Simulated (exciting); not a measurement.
Consider KF (Carobbiite), space group Fm-3m.

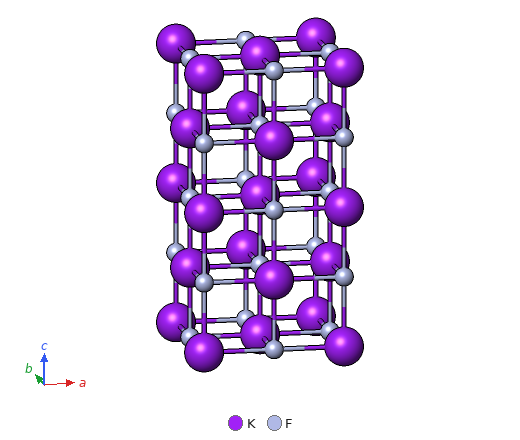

The structure (potassium purple, fluorine light blue). 1×1×2 conventional cells are drawn. Some periodic images of atoms are drawn too.

```
K F
1.0
     0.00000    2.67185    2.67185
     2.67185    0.00000    2.67185
     2.67185    2.67185    0.00000
K F
1 1
Direct
  0.00000 0.00000 0.00000
  0.50000 0.50000 0.50000
```

Absorber: atom 1, with 6 F at 2.67 Å (octahedral, site symmetry m-3m). Method: exciting, all-electron LAPW+lo, PBE, exchange and screened direct term (singlet BSE), 5×5×5 shifted k points, 21 conduction bands, |G+q| up to 3 bohr⁻¹, full RPA screening with nempty = 42, Lorentzian half width 0.45 eV.

Q: Predict the K K near-edge structure at this level.

Bound core exciton? Yes on this mesh: the first bright state (over 5 % of the brightest) lies at -0.75 eV from the Kohn–Sham onset and at -0.96 eV from the lowest bare transition of its own mesh; weaker or dark states reach down to -3.86 eV. Maxima (height): -0.2 eV (0.99), 3.9 eV (0.27), 7.8 eV (1.00), 12.7 eV (0.25), 19.6 eV (0.27), 21.3 eV (0.27) and 22.7 eV (0.28); 1 lower ones aren't listed.

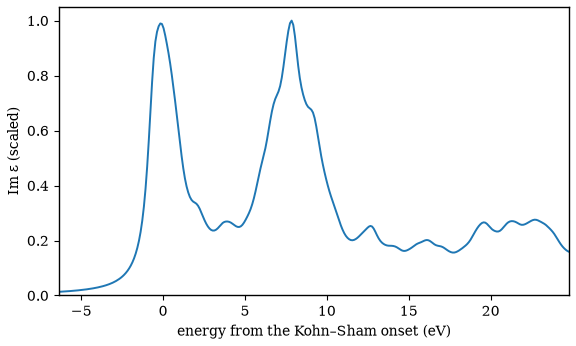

Energy from the Kohn–Sham onset, core level to the lowest empty state found on the meshes used; Im ε in relative units.

A mesh of 125 points doesn't converge binding energies. Exchange and the short-range direct term aren't converged in the kernel cutoff. The zero comes from the unshifted 5×5×5 ground-state mesh; it is exact only where the band minimum lies on that mesh. The Kohn–Sham onset, 3519 eV, is no photon energy (tabulated edge of the element: 3608.4 eV): the scale needs a rigid shift. No quasiparticle correction widens the gap or stretches the bands. Vibrations and energy-dependent lifetimes are left out. The structure is a published determination, not relaxed.

Measured cost of this study's runs, whether or not they are used above (exciting, PBE, LAPW, KF, 2 atoms, k-mesh 5×5×5), all on 2 MPI ranks of Arm Neoverse V1, shared host:

| run | empty bands | runs | wall time |
| --- | --- | --- | --- |
| SCF | – | 2 | 12 to 14 s each |
| core-level BSE | 21 | 1 | 26 min |

Each time is that of one step. Some steps read the files of earlier runs, which need not all be listed here.

[Banner, clock and machine lines of the logs are left out without a mark of their own.]

[Logs are printed without paths, hosts, clocks, repeated set-up lines and the standing remarks that a program may print on its own settings, such as how far it seeks lower states.]

[Hosts, paths, dates, database ids (printed as entryN), source tags and the programs' standing remarks are cut or masked in the printed files.]
